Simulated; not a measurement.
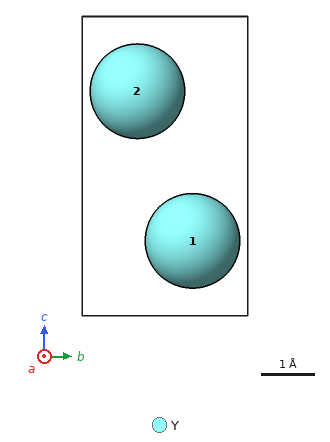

*The input geometry (spheres-only view of the cell of the calculation, along the a axis; atoms are numbered from 1 in the order of the input).*

Single-point calculation, with input and output: Y

- system: Y (2 atoms in the cell)
- method: DFT, PBE, plane waves, PAW, no spin polarisation

The structure derives from an entry of the Crystallography Open Database. Figures and captions count atoms from 1; the log counts them from 0 in places.

## Input
```yaml
crystal:
  lattice:
    - [3.6529137106, 0.0, 0.0]
    - [-1.8264568553, 3.1635160712, 0.0]
    - [0.0, 0.0, 5.7306122859]
  atoms:
    - { symbol: "Y", position: [0.3333333333, 0.6666666667, 0.25] }
    - { symbol: "Y", position: [0.6666666667, 0.3333333333, 0.75] }
basis:
  ecutwfc: 240.0
kpoints:
  mp_grid: { grid: [15, 15, 8] }
  band_path:
    path:
      - [[0.0, 0.0, 0.0], [0.5, 0.0, 0.0], [0.33333333, 0.33333333, 0.0], [0.0, 0.0, 0.0], [0.0, 0.0, 0.5], [0.5, 0.0, 0.5], [0.33333333, 0.33333333, 0.5], [0.0, 0.0, 0.5]]
      - [[0.5, 0.0, 0.5], [0.5, 0.0, 0.0]]
      - [[0.33333333, 0.33333333, 0.5], [0.33333333, 0.33333333, 0.0]]
    npoints: 14
hamiltonian:
  xc: pbe
scf:
  occupations: { method: fermi_dirac, width: 0.15 }
  n_extra_bands: 6
output:
  forces: true
  stress: true
  eigenvalues: true
  populations: true
  dos: { projected: true, de: 0.02, nscf_kmesh: { grid: [23, 23, 12] } }
  bader: true
  write_density: true
  write_potential: true
  elf: true
  volumetric_format: npy
```

Machine: 1 thread of AMD EPYC (Zen 3), 64 GiB of memory available, shared host.

Launch command:
```bash
dft run input.yaml --threads 1 --pin off --max-ram 2560MiB --backend cpu --events-out ev --progress --plain --runs-dir out
```

## Log
```
Warning: basis.ecutwfc = 240 eV is below the records' recommended 420 eV, and the density's cutoff is lower with it unless basis.ecutrho_ratio is high enough to keep the records' density cutoff: compare with a run at a higher cutoff
scf.n_extra_bands = 6 over 11 filled bands (N_el = 22.0): the run solves 17 bands
Engine: dft, x86_64-unknown-linux-gnu
Pseudopotentials: kind: paw
Pseudopotential: Y, paw, valence charge 11, recommended cutoff 420 eV (normal), Y.paw
Functional definition: PBE
  parameter kappa = 0.804
  parameter beta = 0.06672455060314922
  exchange = pbe_x(kappa = kappa, mu = beta*pi^2/3)
  correlation = pbe_c(beta = beta)
Crystal: 2 atoms, lattice volume = 66.223 Å³
Basis set: ecut = 240 eV, 573 PW (Γ), exchange–correlation on 40×40×60 points (8 copies of the dense FFT grid, shifted against one another)
Bands: 17, of which v1, the nominal top of the filled ones, is band 11 counted from 1 (10 counted from 0)
Symmetry: 24 space group operations
Space group: P63/mmc (ITA 194), of the structure as read, at distance tolerance 4.0e-5 Å
k-points: 135 of 1800
Non-local potential: Y, projectors of the file, l = 0: 3, l = 1: 2, l = 2: 2, l = 3: 1
PAW form: soft (Blöchl's): semilocal exchange-correlation on the pseudo side does not see the compensation charge
PAW one-centre angular grid: Y, 590 points (default); XC on 64 Gauss nodes
Initial density: superposition of atomic densities (neutral atoms: chi_scale 0, normalization atom), corrected by the library's trained network
Initial wavefunctions: pseudopotential atomic-orbital guess
Functional: x = pbe(κ = 0.804, μ = 0.2195149727645171), c = pbe(β = 0.06672455060314922)
SCF iter   1: F=—  HF=-7697.230806 eV  |F-HF|=—  |Δ(HF+E_count)|=         —  Δρ=5.59e-3  dr2=8.33e-3  ethr=1.77e-3  ⟨swp⟩=4.5  Hψ=9585  notcnv=0
preconditioner: auto → Kerker (q_TF=auto, 2.271 Å⁻¹)  [metal: Δε(μ)=0.012 eV  Ē_g=3.350 eV  σ=0.150 eV  W_gap=0.02  n_scr=22 (ndim 8)  ℏωp=11.2 eV  f_vac=0.000  D(μ)=3.56/eV (n_scr^D=34)]
SCF iter   2: F=—  HF=-7697.228733 eV  |F-HF|=—  |Δ(HF+E_count)|=   2.07e-3  Δρ=2.81e-3  dr2=2.04e-3  ethr=3.79e-5  ⟨swp⟩=2.9  Hψ=5018  notcnv=0
SCF iter   3: F=—  HF=-7697.229056 eV  |F-HF|=—  |Δ(HF+E_count)|=   3.23e-4  Δρ=4.29e-4  dr2=1.02e-4  ethr=9.28e-6  ⟨swp⟩=2.1  Hψ=3354  notcnv=0
SCF iter   4: F=—  HF=-7697.229089 eV  |F-HF|=—  |Δ(HF+E_count)|=   3.29e-5  Δρ=1.16e-4  dr2=5.97e-6  ethr=4.63e-7  ⟨swp⟩=2.3  Hψ=3876  notcnv=0
SCF iter   5: F=—  HF=-7697.229076 eV  |F-HF|=—  |Δ(HF+E_count)|=   1.39e-5  Δρ=1.19e-5  dr2=5.70e-8  ethr=2.71e-8  ⟨swp⟩=2.0  Hψ=3433  notcnv=0
SCF iter   6: F=-7697.229076 eV  HF=-7697.229076 eV  |F-HF|=3.50e-10  |Δ(HF+E_count)|=   2.74e-8  Δρ=2.95e-6  dr2=3.29e-9  ethr=2.59e-10  ⟨swp⟩=4.4  Hψ=11144  notcnv=0
SCF 1 converged in 6 iterations: F = -7697.229076 eV  dr2 = 3.29e-9
  greatest PAW one-centre occupation: 0.994 electrons in one spin orbital (limit 2), on the Y atom at site 1 (counted from 0), in its partial waves of l = 0
NSCF: frozen V_eff on 129 k-points
NSCF: frozen V_eff on 392 k-points
SCF converged after 6 iterations
Free energy (F): -7697.229076 eV
Harris-Foulkes:  -7697.229076 eV  (|F-HF|=3.50e-10)
Internal energy: -7696.975558 eV  (E = F + TS)
E sigma→0 (E₀):  -7697.102317 eV
Entropy (-TS):   -0.253517 eV (-126.759 meV/atom)
Fermi energy:    9.255448 eV
--- Per-component energies (eV) ---
  E_band       = -246.505339
  E_kinetic    = 607.940485
  E_local      = -1233.221780  (includes V_loc(G=0)·N_el)
  E_nonlocal   = 100.095235
  E_hartree    = 390.616266
  E_xc         = -345.409899
  E_vxc        = -396.517652  (∫ρ·V_xc dr)
  E_paw        = -5650.251603  (= ΣΔE_a)
  E_vpaw       = -106.035200  (= ΣTr[D̂ρ^β])
  E_aug_tail   = -0.000211  (compensation charges beyond the density's cutoff)
  E_ewald      = -1566.744051
  E_smearing   = -0.253517  (= −TS)
  E_closure    = 0.000000  (closes the sum)
  Σ components = -7697.229076   (vs F -7697.229076, Δ=0.00e0)
--- Forces (eV/Å), atoms counted from 1 ---
  atom   1  Y      0.00000000    -0.00000000     0.00000000
  atom   2  Y      0.00000000     0.00000000     0.00000000
  max |Σ_I F_I| component: 9.25e-18 eV/Å
--- Stress (GPa, compression-positive) ---
       -0.004109      -0.000000       0.000000
       -0.000000      -0.004109       0.000000
        0.000000       0.000000       0.004493
  P = ⅓ Tr σ = -0.0012 GPa (-0.012 kbar)
--- Band table (eV; the first three rows and the last of 135) ---
  k-point 0: bands = ["-33.4952", "-33.4244", "-13.7448", "-13.2756", "-13.2756", "-13.1902", "-13.1902", "-13.1714", "4.6050", "7.4182", "10.1030", "11.0136", "11.0136", "11.2964", "11.6146", "11.6146", "12.0303"]
  k-point 1: bands = ["-33.4925", "-33.4271", "-13.7219", "-13.2706", "-13.2706", "-13.1892", "-13.1892", "-13.1892", "4.7072", "7.3426", "10.0204", "10.9576", "10.9576", "11.2090", "11.5354", "11.5354", "12.2094"]
  k-point 2: bands = ["-33.4849", "-33.4349", "-13.6626", "-13.2628", "-13.2628", "-13.2557", "-13.1990", "-13.1990", "5.0015", "7.0765", "9.9049", "10.8709", "10.8709", "10.9337", "11.3287", "11.3287", "12.6108"]
  k-point 134: bands = ["-33.4219", "-33.4219", "-13.6181", "-13.6181", "-13.4759", "-13.4759", "-13.2585", "-13.2585", "8.8805", "8.8805", "8.8917", "8.8917", "9.6606", "9.6606", "12.0099", "12.0099", "13.7700"]
--- Löwdin populations: 2 sites ---
  site symbol       q [e]
     0      Y     10.9335
     1      Y     10.9335
  spilling = 0.006046 (of n_electrons = 22.000000)
--- Bader charges: 2 sites ---
  site symbol  charge [e]  shift [e] shared [e]
     0      Y      0.0099     0.0000     0.0000
     1      Y      0.0098     0.0000     0.0000
  maxima off the nuclei: 2, with 0.0197 electrons
  on the straight line to a nucleus their density falls by 2.4e-3 of itself; PAW files or a low cutoff
  can make one that falls by little (a run on other files and one at a higher cutoff tell): if they did, read the shared
  charge, to which what the maxima have on the atom's side is counted
  estimated error of the sums over rays = 5.1e-4 e
```

## File bader_charges.tsv
```
# site	symbol	x_ang	y_ang	z_ang	partial_charge_e	electrons	volume_ang3	relative_density_drop	shared_charge_e	partial_wave_shift_e
# quadrature_error_electrons = 5.1e-4
0	Y	0.0000	2.1090	1.4327	0.00988	38.99012	33.00	-	0.00002	0.00000
1	Y	1.8265	1.0545	4.2980	0.00984	38.99016	33.00	-	-0.00002	0.00000
-	-	0.0000	0.0000	0.0000	-0.00986	0.00986	0.11	2.40e-3	-	-
-	-	0.0000	0.0000	2.8653	-0.00986	0.00986	0.11	2.40e-3	-	-
```

## Key numbers

```json
{"quantity": "outcome", "value": "converged"}
{"quantity": "space group (tolerance 0.01 Å)", "value": "P6₃/mmc (194)"}
{"quantity": "electrons treated", "value": "22"}
{"quantity": "free energy", "value": "−7697.2291 eV"}
{"quantity": "Fermi energy", "value": "9.255 eV"}
{"quantity": "gap on the k-point mesh", "value": "none (metallic)"}
{"quantity": "pressure", "value": "0.00 GPa"}
{"quantity": "largest force (length of the vector)", "value": "under 0.001 eV/Å"}
{"quantity": "wall time", "value": "29 s"}
{"quantity": "peak memory", "value": "0.41 GiB"}
```

## Remarks

These settings are looser than, or depart from, a standard set-up, so the numbers are not reference values for this system. Results for this metal are sensitive to the k-point mesh. The program warns: the cutoff is below the recommended one.
